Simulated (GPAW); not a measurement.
# Si2W: what the settings do to the optical spectrum

Settings are changed, step by step, from a base run on Si2W.

Main program and level: GPAW 26.7.0; DFT, PBE, plane-wave PAW (GPAW data sets), scalar-relativistic, RPA, optical limit.

### Step 1. The starting structure

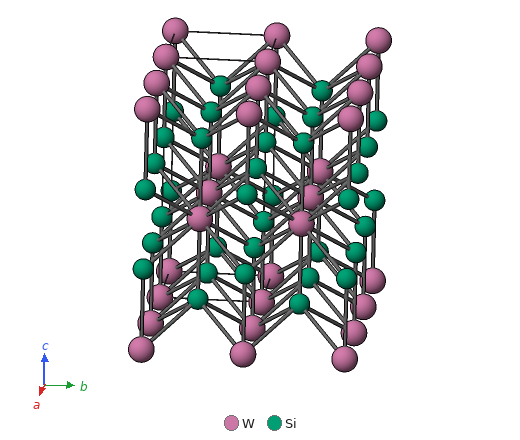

The cell as given, slightly off an axis (tungsten pink, silicon teal). 3×2×1 cells are drawn. This picture shows the conventional cell, with its axes. Some periodic images of atoms are drawn too.

### Step 2. Ground state

The self-consistent density comes first; it also tells whether there is a gap, which decides the occupations and the need for a Drude term.

This step: DFT, PBE, plane-wave PAW (GPAW data sets), scalar-relativistic, ground state (GPAW 26.7.0).

Contents of gs.py:

```python
from ase import Atoms
from ase.dft.bandgap import bandgap
from gpaw import GPAW, PW, FermiDirac

atoms = Atoms(['W', 'Si', 'Si'],
              cell=[[-1.606900000000, 1.606900000000, 3.914950000000],
                    [1.606900000000, -1.606900000000, 3.914950000000],
                    [1.606900000000, 1.606900000000, -3.914950000000]],
              scaled_positions=[[0.000000000000, 0.000000000000, 0.000000000000],
                                [0.665300000000, 0.665300000000, 0.000000000000],
                                [0.334700000000, 0.334700000000, 0.000000000000]],
              pbc=[True, True, True])
atoms.calc = GPAW(mode=PW(400), xc='PBE', kpts={'size': (10, 10, 10), 'gamma': True},
                  occupations=FermiDirac(0.05), maxiter=150, txt='gs.txt')
print('energy (eV)', atoms.get_potential_energy())
print('Fermi level (eV)', atoms.calc.get_fermi_level())
print('valence electrons', atoms.calc.get_number_of_electrons())
print('gap (eV)', bandgap(atoms.calc, output=None)[0])
print('direct gap (eV)', bandgap(atoms.calc, direct=True, output=None)[0])
atoms.calc.write('gs.gpw')
```

The run is started by

```console
> OMP_NUM_THREADS=1 python gs.py
```

Numbers of over 12 decimals in the logs are rounded to 6 here.

The program printed:

```text
__  _  _
 | _ |_)|_||  |
 |__||  | ||/\| - 26.7.0

Versions:
  Python: 3.12.14
  ASE:    3.29.0
  Numpy:  2.5.5
  Scipy:  1.18.1
  Libxc:  7.0.0

Input parameters:
  mode=PW(ecut=400.0),
  kpts=MonkhorstPack(size=(10, 10, 10), gamma=True),
  maxiter=150,
  occupations=Occupations(name='fermi-dirac', width=0.05, fixmagmom=False),
  xc=XC(name='PBE')

Diagonalizing LCAO Hamiltonian
Converting LCAO to pw mode

       Si

[...]
|          0 |       -60.941 |     2.000 |
|        ... |               |           |
|          2 |       -25.449 |     2.000 |
|          3 |       -25.449 |     2.000 |
[...]
|         16 |        18.390 |     0.000 |
|         17 |        21.410 |     0.000 |

No gap
No difference between direct/indirect transitions

--- standard output ---
energy (eV) -23.350270
Fermi level (eV) 12.698524
valence electrons 22.0
gap (eV) 0.0
direct gap (eV) 0.0
[key lines of the parts left out:]
Converged in 8 steps
Free energy:     -23.351970
dipole moment: (-12.932451, -12.932451, 2.438259)  # |e|*Ang
```

Elapsed: 39 s, on 1 thread of Arm Neoverse V1, shared host; peak memory 0.17 GiB.

This step gave:

```
energy       : -23.35 eV
Fermi energy : 12.70 eV
electrons    : 22
```

There are states at the Fermi level within the smearing, so the occupations stay smeared and the carriers get a Drude term.

### Step 3. Bands for the response

At the fixed density, many empty bands are solved on the mesh of the response, since the spectrum sums over them.

This step: DFT, PBE, plane-wave PAW (GPAW data sets), scalar-relativistic, bands at fixed density (GPAW 26.7.0).

Contents of nscf.py:

```python
from ase.dft.bandgap import bandgap
from gpaw import GPAW, FermiDirac

calc = GPAW('gs.gpw').fixed_density(kpts={'size': (24, 24, 24), 'gamma': True}, nbands=39, convergence={'bands': 33},
                                    occupations=FermiDirac(0.05), txt='nscf.txt')
print('gap (eV)', bandgap(calc, output=None)[0])
print('direct gap (eV)', bandgap(calc, direct=True, output=None)[0])
print('top band over the Fermi level (eV)', min(calc.get_eigenvalues(kpt=k)[32] for k in range(len(calc.get_ibz_k_points()))) - calc.get_fermi_level())
calc.write('full.gpw', mode='all')
```

The run is started by

```console
> OMP_NUM_THREADS=1 python nscf.py
```

The program printed:

```text
Diagonalizing LCAO Hamiltonian
Converting LCAO to pw mode
convergence criteria:
- Maximum integral of absolute [eigenst]ate change: 4e-08 eV^2 / valence electron
maximum number of iterations: 150

SCF iterations
|iter     |      energy | eigst |  dens |
|iter:   1||             | +2.93 |       |
|iter:   2||             | +1.31 |       |
|iter:   3||             | +0.38 |       |
[...]
|iter:  12||             | -6.49 |       |
|iter:  13||             | -7.19 |       |
|iter:  14||             | -7.77c|       |
SCF steps: 14
  __  _  _
 | _ |_)|_||  |
 |__||  | ||/\| - 26.7.0

Versions:
  Python: 3.12.14
  ASE:    3.29.0
  Numpy:  2.5.5
  Scipy:  1.18.1
  Libxc:  7.0.0

Input parameters:
  mode=PW(ecut=400.0),
  convergence={'bands': 33},
  gpts=array([21, 21, 21]),
  kpts=MonkhorstPack(size=(24, 24, 24), gamma=True),
  maxiter=150,
  nbands=39,
  occupations=Occupations(name='fermi-dirac', width=0.05, fixmagmom=False),
  parallel={},
  xc=XC(name='PBE')

--- standard output ---
gap (eV) 0.0
direct gap (eV) 0.0
top band over the Fermi level (eV) 24.751231
```

Run time: 20 min. Hardware: 1 thread; peak memory 0.84 GiB.

### Step 4. Dielectric function, RPA

Local fields let the induced charge screen the field inside the cell, which as a rule lowers ε, most along directions where the density is uneven.

This step: DFT, PBE, plane-wave PAW (GPAW data sets), scalar-relativistic, RPA, optical limit (GPAW 26.7.0).

Contents of df.py:

```python
from gpaw.response.df import DielectricFunction

df = DielectricFunction('full.gpw', frequencies={'type': 'nonlinear', 'domega0': 0.03, 'omega2': 8},
                        ecut=30,
                        eta=0.1,
                        nbands=33,
                        rate=0.05,
                        txt='df.txt')
for direction in ['x', 'z']:
    df.get_dielectric_function(xc='RPA', direction=direction, filename=f'df_{direction}.csv')
```

The run is started by

```console
> OMP_NUM_THREADS=1 python df.py
```

The program printed:

```text
Using integrator: PointIntegrator
NonLinearFrequencyDescriptor(from 0.000 to 105.287 eV, 545 points)
Nonperiodic BCs:  [False False False]
Using integrator: PointIntegrator
NonLinearFrequencyDescriptor(from 0.000 to 105.287 eV, 545 points)
Nonperiodic BCs:  [False False False]
Using integrator: PointIntegrator

Calculating chi0 body with:
    Ground state adapter containing:
    Number of spins: 1
    Number of kpoints: 13824
    Number of irreducible kpoints: 1063
    Number of completely occupied states: 10
    Number of partially occupied states: 12

[...]
Integral kind: spectral function wings

Calculating drude chi0 with:
    Number of frequency points:545
    Plasma frequency decay rate: 0.05 eV

    Ground state adapter containing:
    Number of spins: 1
    Number of kpoints: 13824
    Number of irreducible kpoints: 1063
    Number of completely occupied states: 10
    Number of partially occupied states: 12

Symmetries of q_c:
    Direct symmetries (Uq -> q): 16
    Indirect symmetries (TUq -> q): 0
In total 16 allowed symmetries.

1063 groups of equivalent kpoints. 92.310475% reduction.

Integral kind: intraband
Plasma frequency:
[[2.78+0.j 0.  -0.j 0.  +0.j]
 [0.  -0.j 2.78+0.j 0.  -0.j]
 [0.  +0.j 0.  -0.j 2.85-0.j]]
```

Run time: 3.1 min. Hardware: 1 thread; peak memory 0.32 GiB.

Read-outs, printed or worked out from the files:

* main peak of the optical conductivity above 1 eV, first axis: 5.100 eV

Table of Im ε by photon energy; read off at these points:

```tsv
photon energy (eV)	E ∥ x	E ∥ z
1.0	3.52	2.50
2.0	5.72	13.1
2.7	15.2	35.9
3.0	15.2	32.5
4.0	25.0	19.0
5.0	27.6	20.4
6.0	20.4	16.7
7.0	13.0	16.5
8.0	6.27	7.04
9.0	3.79	3.83
10.0	2.76	2.26
11.0	1.76	1.42
12.0	1.29	0.901
13.0	0.988	0.700
14.0	0.712	0.443
```

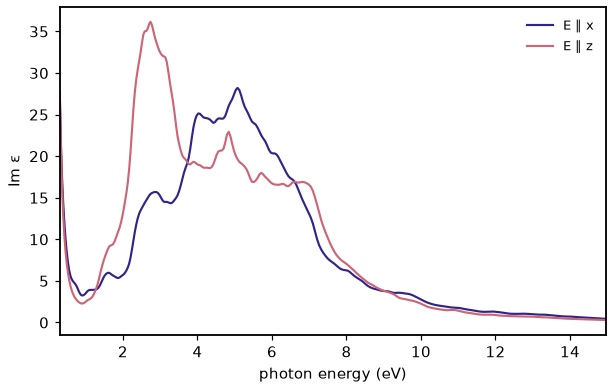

Im ε, plotted against photon energy.

The Im ε (E ∥ x) has its highest peak at 5.08 eV.

### Step 5. Broadening, 0.5 eV

The broadening is typed; it stands in for lifetimes and for the finite mesh, and it sets peak heights.

Contents of df.py:

```python
from gpaw.response.df import DielectricFunction

df = DielectricFunction('full.gpw', frequencies={'type': 'nonlinear', 'domega0': 0.03, 'omega2': 8},
                        ecut=30,
                        eta=0.5,
                        nbands=33,
                        rate=0.05,
                        txt='df.txt')
for direction in ['x']:
    df.get_dielectric_function(xc='RPA', direction=direction, filename=f'df_{direction}.csv')
```

The run is started by

```console
> OMP_NUM_THREADS=1 python df.py
```

The program printed:

```text
Using integrator: PointIntegrator
NonLinearFrequencyDescriptor(from 0.000 to 105.287 eV, 545 points)
Nonperiodic BCs:  [False False False]
Using integrator: PointIntegrator
NonLinearFrequencyDescriptor(from 0.000 to 105.287 eV, 545 points)
Nonperiodic BCs:  [False False False]
Using integrator: PointIntegrator

Calculating chi0 body with:
    Ground state adapter containing:
    Number of spins: 1
    Number of kpoints: 13824
    Number of irreducible kpoints: 1063
    Number of completely occupied states: 10
    Number of partially occupied states: 12

[...]
Integral kind: spectral function wings

Calculating drude chi0 with:
    Number of frequency points:545
    Plasma frequency decay rate: 0.05 eV

    Ground state adapter containing:
    Number of spins: 1
    Number of kpoints: 13824
    Number of irreducible kpoints: 1063
    Number of completely occupied states: 10
    Number of partially occupied states: 12

Symmetries of q_c:
    Direct symmetries (Uq -> q): 16
    Indirect symmetries (TUq -> q): 0
In total 16 allowed symmetries.

1063 groups of equivalent kpoints. 92.310475% reduction.

Integral kind: intraband
Plasma frequency:
[[2.78+0.j 0.  -0.j 0.  +0.j]
 [0.  -0.j 2.78+0.j 0.  -0.j]
 [0.  +0.j 0.  -0.j 2.85-0.j]]
```

It took 3.2 min on 1 thread; peak memory 0.32 GiB.

Read-outs, printed or worked out from the files:

| Quantity | Value |
| --- | --- |
| main peak of the optical conductivity above 1 eV, first axis | 5.418 eV |

The runs together. Im ε against photon energy; read off at these points:

```tsv
photon energy (eV)	base run	broadening, 0.5 eV
1	3.52	3.99
2	5.72	7.46
3	15.2	13.6
4	25.0	19.4
5	27.6	21.9
6	20.4	18.3
7	13.0	12.1
8	6.27	6.87
9	3.79	4.44
10	2.76	3.11
11	1.76	2.08
12	1.29	1.51
13	0.988	1.16
14	0.712	0.859
```

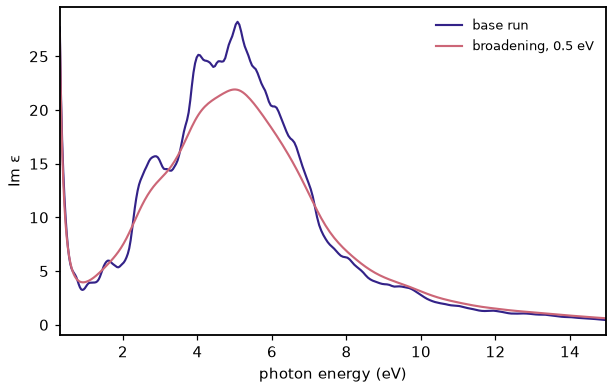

Im ε against photon energy.

The conductivity's main peak above 1 eV goes from 5.10 to 5.42 eV, at about the same cost with the bands' step included (this step alone took 3.2 min, against 3.1 min). The two runs hold different numbers of directions, so their times don't compare closely.

### Step 6. Fewer bands

Transitions reach only as high as the empty bands summed, and the bands left out also lower the static response.

Edit df.py of step 5 so:

```diff
@@ -4,4 +4,4 @@
                         ecut=30,
-                        eta=0.5,
-                        nbands=33,
+                        eta=0.1,
+                        nbands=18,
                         rate=0.05,
```

The run is started by

```console
> OMP_NUM_THREADS=1 python df.py
```

The program printed:

```text
Using integrator: PointIntegrator
NonLinearFrequencyDescriptor(from 0.000 to 84.484 eV, 525 points)
Nonperiodic BCs:  [False False False]
Using integrator: PointIntegrator
NonLinearFrequencyDescriptor(from 0.000 to 84.484 eV, 525 points)
Nonperiodic BCs:  [False False False]
Using integrator: PointIntegrator

Calculating chi0 body with:
    Ground state adapter containing:
    Number of spins: 1
    Number of kpoints: 13824
    Number of irreducible kpoints: 1063
    Number of completely occupied states: 10
    Number of partially occupied states: 12

[...]
Integral kind: spectral function wings

Calculating drude chi0 with:
    Number of frequency points:525
    Plasma frequency decay rate: 0.05 eV

    Ground state adapter containing:
    Number of spins: 1
    Number of kpoints: 13824
    Number of irreducible kpoints: 1063
    Number of completely occupied states: 10
    Number of partially occupied states: 12

Symmetries of q_c:
    Direct symmetries (Uq -> q): 16
    Indirect symmetries (TUq -> q): 0
In total 16 allowed symmetries.

1063 groups of equivalent kpoints. 92.310475% reduction.

Integral kind: intraband
Plasma frequency:
[[2.78+0.j 0.  -0.j 0.  +0.j]
 [0.  -0.j 2.78+0.j 0.  -0.j]
 [0.  +0.j 0.  -0.j 2.85-0.j]]
```

It took 92 s on 1 thread; peak memory 0.32 GiB.

Read-outs, printed or worked out from the files:

| Property | Result |
| --- | --- |
| main peak of the optical conductivity above 1 eV, first axis | 5.102 eV |

The runs together. The Im ε by photon energy; read off at these points:

```tsv
photon energy (eV)	base run	fewer bands
1	3.52	3.51
2	5.72	5.70
3	15.2	15.0
4	25.0	24.9
5	27.6	27.6
6	20.4	20.5
7	13.0	13.2
8	6.27	6.32
9	3.79	3.73
10	2.76	2.46
11	1.76	1.37
12	1.29	-
13	0.988	-
14	0.712	-
```

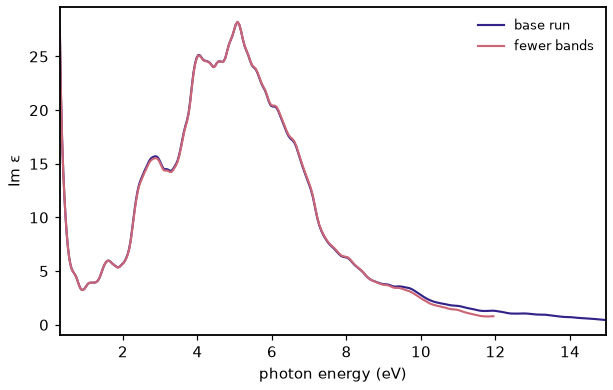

Im ε against photon energy.

The conductivity's main peak above 1 eV stays at 5.10 eV, at about the same cost with the bands' step included (this step alone took 92 s, against 3.1 min). The two runs hold different numbers of directions, so their times don't compare closely.

### Step 7. Cost and result

Times include the step that made the bands; memory is that of the last step alone.

Times are for 1 thread of Arm Neoverse V1, shared host. The runs compared:

```tsv
no.	run	main peak of the optical conductivity above 1 eV, first axis (eV)	time	memory (GiB)
1	dielectric function, RPA	5.100	23 min	0.32
2	broadening, 0.5 eV	5.418	23 min	0.32
3	fewer bands	5.102	22 min	0.32
```

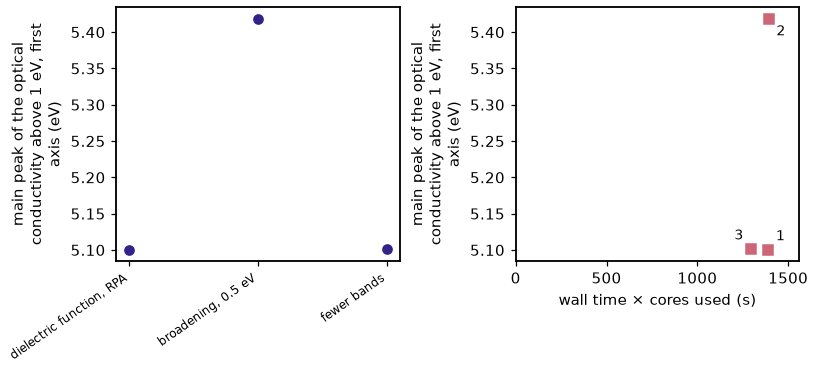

The series as plots; the last panel sets the first result against cost, with the runs numbered as in the table.

### Step 8. What came out

- main peak of the optical conductivity above 1 eV, first axis: 5.10 eV

In words: The conductivity's main peak above 1 eV moves most in “broadening, 0.5 eV” (+6 %). It changes by under 1 % in “fewer bands”. The carriers' damping of 0.05 eV is typed, not computed; it shapes the response at the lowest energies. Spin-orbit coupling is left out although heavy atoms are present. The sum runs over mesh points, so small or evenly spaced maxima can still be ripples of the mesh. In this version of GPAW the matrix elements of the optical limit are incomplete, which can lower ε − 1 by up to a tenth where first-row anions or d states rule, and shift it by more in d metals. GPAW's carrier term has the form −ωp²/(ω + i·rate)², which damps like twice the rate and fails at low energy, so the curves leave the lowest energies out.

[Machine, clock and banner lines and Python warnings are left out of the logs.]

[Logs are printed without paths, hosts, clocks, repeated set-up lines and the standing remarks that a program may print on its own settings, such as how far it seeks lower states.]

[Hosts, paths, dates, database ids (printed as entryN), source tags and the programs' standing remarks are cut or masked in the printed files.]
